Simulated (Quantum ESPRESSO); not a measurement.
# CaF2 (Fluorite): the LO frequency by hand

How high does the longitudinal optical mode of CaF2 (Fluorite) lie, given the transverse one, the Born charge and ε∞?

Method: DFT LDA, scalar-relativistic, plane waves, PseudoDojo norm-conserving pseudopotentials, in Quantum ESPRESSO 7.5.

### Step 1. The relaxed structure

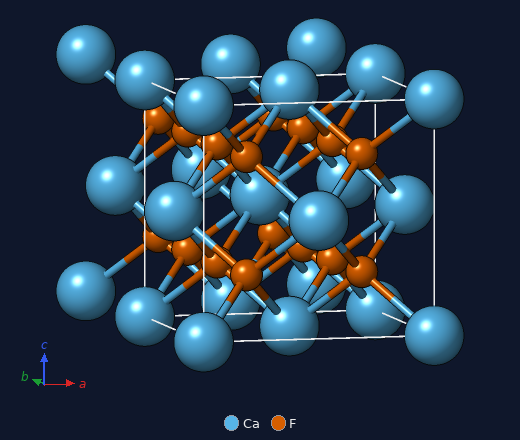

Start, viewed slightly off an axis; calcium blue, fluorine orange. 1×2×1 cells are drawn. This picture shows the conventional cell, with its axes. Some periodic images of atoms are drawn too.

Coordinates:

```cif
data_structure
_symmetry_space_group_name_H-M 'P 1'
_symmetry_Int_Tables_number 1
_cell_length_a 3.7621
_cell_length_b 3.7621
_cell_length_c 3.7621
_cell_angle_alpha 60.000
_cell_angle_beta 60.000
_cell_angle_gamma 60.000
_cell_volume 37.65
loop_
_atom_site_label
_atom_site_type_symbol
_atom_site_fract_x
_atom_site_fract_y
_atom_site_fract_z
_atom_site_occupancy
Ca1 Ca 0.00000 0.00000 0.00000 1
F2 F 0.25000 0.25000 0.25000 1
F3 F 0.75000 0.75000 0.75000 1
```

This is the cell after its relaxation at this level of theory, not the database cell from which that began.

### Step 2. What the response run gave

A linear-response run on the relaxed cell, with the response to an electric field; only its zone-centre results are used. Cutoff 84 Ry, k mesh 6×6×6.

Output:

```text
[banners, grids, parts of the stress and lines that vanish by symmetry left out]
Program PHONON v.7.5
     Reading xml data from directory:

[...]
Exchange-correlation= PW
                           (   1   4   0   0   0   0   0)
[...]
kinetic-energy cut-off    =      84.0000  Ry
     charge density cut-off    =     336.0000  Ry
     convergence threshold     =      1.0E-18
[...]
Exchange-correlation= PW
                           (   1   4   0   0   0   0   0)
[...]
q = (   0.0000000   0.0000000   0.0000000 )
     49 Sym.Ops. (with q -> -q+G )
     G cutoff =  430.1693  (  26469 G-vectors)     FFT grid: ( 45, 45, 45)
     number of k points=    16
[...]
Mode symmetry, O_h (m-3m)  point group:
[...]
Dielectric constant
[...]
End of electric fields calculation
          Dielectric constant in cartesian axis
          (       2.364203055      -0.000000000       0.000000000 )
          (      -0.000000000       2.364203055       0.000000000 )
          (       0.000000000      -0.000000000       2.364203055 )
          Effective charges (d Force / dE) in cartesian axis without acoustic sum rule applied (asr)
           atom    1  Ca    Mean Z*:        2.38211
      Ex  (        2.38211        0.00000        0.00000 )
      Ey  (        0.00000        2.38211       -0.00000 )
      Ez  (        0.00000       -0.00000        2.38211 )
           atom    2  F     Mean Z*:       -1.19062
      Ex  (       -1.19062        0.00000        0.00000 )
      Ey  (        0.00000       -1.19062        0.00000 )
      Ez  (        0.00000        0.00000       -1.19062 )
           atom    3  F     Mean Z*:       -1.19062
      Ex  (       -1.19062        0.00000        0.00000 )
      Ey  (        0.00000       -1.19062        0.00000 )
      Ez  (        0.00000        0.00000       -1.19062 )
          Effective charges Sum: Mean:        0.00087
[...]
Effective charges (d Force / dE) in cartesian axis with asr applied:
           atom    1  Ca    Mean Z*:        2.38182
[...]
atom    2  F     Mean Z*:       -1.19091
[...]
atom    3  F     Mean Z*:       -1.19091
[...]
Representation #   1 modes #   1   2   3
[...]
End of self-consistent calculation
     Convergence has been achieved
     Representation #   2 modes #   4   5   6
[...]
End of self-consistent calculation
     Convergence has been achieved
     Representation #   3 modes #   7   8   9
[...]
End of self-consistent calculation
     Convergence has been achieved
[...]
Dielectric constant in cartesian axis
          (       2.364203055      -0.000000000       0.000000000 )
          (      -0.000000000       2.364203055       0.000000000 )
          (       0.000000000      -0.000000000       2.364203055 )
          Effective charges (d Force / dE) in cartesian axis without acoustic sum rule applied (asr)
           atom    1  Ca    Mean Z*:        2.38211
      Ex  (        2.38211        0.00000        0.00000 )
      Ey  (        0.00000        2.38211       -0.00000 )
      Ez  (        0.00000       -0.00000        2.38211 )
           atom    2  F     Mean Z*:       -1.19062
      Ex  (       -1.19062        0.00000        0.00000 )
      Ey  (        0.00000       -1.19062        0.00000 )
      Ez  (        0.00000        0.00000       -1.19062 )
           atom    3  F     Mean Z*:       -1.19062
      Ex  (       -1.19062        0.00000        0.00000 )
      Ey  (        0.00000       -1.19062        0.00000 )
      Ez  (        0.00000        0.00000       -1.19062 )
          Effective charges Sum: Mean:        0.00087
[...]
Effective charges (d Force / dE) in cartesian axis with asr applied:
           atom    1  Ca    Mean Z*:        2.38182
[...]
atom    2  F     Mean Z*:       -1.19091
[...]
atom    3  F     Mean Z*:       -1.19091
[...]
q = (    0.000000000   0.000000000   0.000000000 )
[...]
freq (    1) =      -0.078275 [THz] =      -2.610971 [cm-1]
     freq (    2) =      -0.078275 [THz] =      -2.610971 [cm-1]
     freq (    3) =      -0.078275 [THz] =      -2.610971 [cm-1]
     freq (    4) =       8.358808 [THz] =     278.819821 [cm-1]
     freq (    5) =       8.358808 [THz] =     278.819821 [cm-1]
     freq (    6) =       8.358808 [THz] =     278.819821 [cm-1]
     freq (    7) =      10.180153 [THz] =     339.573344 [cm-1]
     freq (    8) =      10.180153 [THz] =     339.573344 [cm-1]
     freq (    9) =      10.180153 [THz] =     339.573344 [cm-1]
[...]
Mode symmetry, O_h (m-3m)  point group:
     freq (   1-   3) =         -2.6  [cm-1]   --> T_1u G_15  G_4- I
     freq (   4-   6) =        278.8  [cm-1]   --> T_1u G_15  G_4- I
     freq (   7-   9) =        339.6  [cm-1]   --> T_2g G_25' G_5+ R

   JOB DONE.
```

```
                       quantity   value
             cell volume Ω (Å³)  37.651
                 mass of Ca (u)  40.078
                  mass of F (u)  18.998
     Born charge of Ca, raw (e)   2.382
      Born charge of F, raw (e)  -1.191
                             ε∞   2.364
ω(TO) after the sum rule (cm⁻¹)   278.8
```

### Step 3. The calculation

The charges must sum to zero over the cell; taking off their mean, 0.000 e, leaves Z* = 2.382 e on Ca. In the polar mode Ca moves against the two F, so the reduced mass is μ = 40.08 × 38.00 / 78.07 = 19.505 u.

A longitudinal wave builds up a field that adds to the restoring force: ω(LO)² = ω(TO)² + 4π Z*² / (μ Ω ε∞), in Hartree atomic units. With μ = 35555 electron masses and Ω = 254.08 bohr³ the second term is 3.3378e-06 Ha², or 160778 cm⁻² (1 Ha = 219474.6 cm⁻¹).

So ω(LO) = √(77746 + 160778) = 488.4 cm⁻¹, and by the Lyddane-Sachs-Teller relation ε₀ = ε∞ (ω(LO)/ω(TO))² = 7.25.

### Step 4. Check against the program

The analysis program adds the same non-analytic term to the full matrix, here for q along (1 0 0).

Output:

```text
[banners, grids, parts of the stress and lines that vanish by symmetry left out]
[banner, memory and clock lines left out]
Program DYNMAT v.7.5

     Reading Dynamical Matrix from file g.dyn
     ...Force constants read
     ...epsilon and Z* read

     Polarizability (A^3 units)
     multiply by 0.687411 for Clausius-Mossotti correction
         4.087402   -0.000000    0.000000
        -0.000000    4.087402   -0.000000
         0.000000    0.000000    4.087402

     IR activities are in (D/A)^2/amu units

# mode   [cm-1]    [THz]      IR
    1     -0.00   -0.0000    0.0000
    2     -0.00   -0.0000    0.0000
[...]
8    339.59   10.1806    0.0000
    9    488.39   14.6417    6.7103

[end of the log left out, with the tail of the file of modes that dynmat.x writes under the same name]
```

ε₀ comes from the program's run without a direction of q.

```
    quantity  by hand  program
ω(LO) (cm⁻¹)    488.4    488.4
          ε₀     7.25     7.25
```

### Step 5. Summary of results

```yaml
to_mode: 278.8 cm⁻¹
lo_mode: 488.4 cm⁻¹
static_dielectric_constant: 7.253
```

In words: The LO mode of CaF2 (Fluorite) lies at 488 cm⁻¹, 210 cm⁻¹ above the TO mode; the formula meets the program within 0.1 cm⁻¹, as it must for a cubic crystal with one polar mode. ω(LO)² − ω(TO)² goes with Z*²/ε∞: an error of 5 % in ε∞ would move the LO mode by 7.9 cm⁻¹, and semilocal functionals tend to overestimate ε∞. These are harmonic values at zero temperature, at the volume of this functional, for the structure held cubic; stability elsewhere in the zone is no part of this calculation.

Wall times in the study that this comes from, which may hold more runs than are used here (LDA, CaF2, 3 atoms, k-mesh 6×6×6, cutoff 84 Ry), on shared hosts:

| program | run | hardware | runs | wall time |
| --- | --- | --- | --- | --- |
| Quantum ESPRESSO's pw.x | SCF | 4 MPI ranks of Arm Neoverse V1 | 1 | 7.2 s |
| Quantum ESPRESSO's ph.x | phonons by linear response | 4 MPI ranks of Arm Neoverse V1 | 1 | 2.3 min |
| Quantum ESPRESSO's dynmat.x | zone-centre modes, IR and Raman | 1 thread of Arm Neoverse V1 | 2 | 0.44 to 0.45 s each |

Each time is that of one step. Some steps read the files of earlier runs, which need not all be listed here.

[Host names and launcher messages were left out of these logs when they were recorded.]

[Logs are printed without paths, hosts, clocks, repeated set-up lines and the standing remarks that a program may print on its own settings, such as how far it seeks lower states.]

[Hosts, paths, dates, database ids (printed as entryN), source tags and the programs' standing remarks are cut or masked in the printed files.]
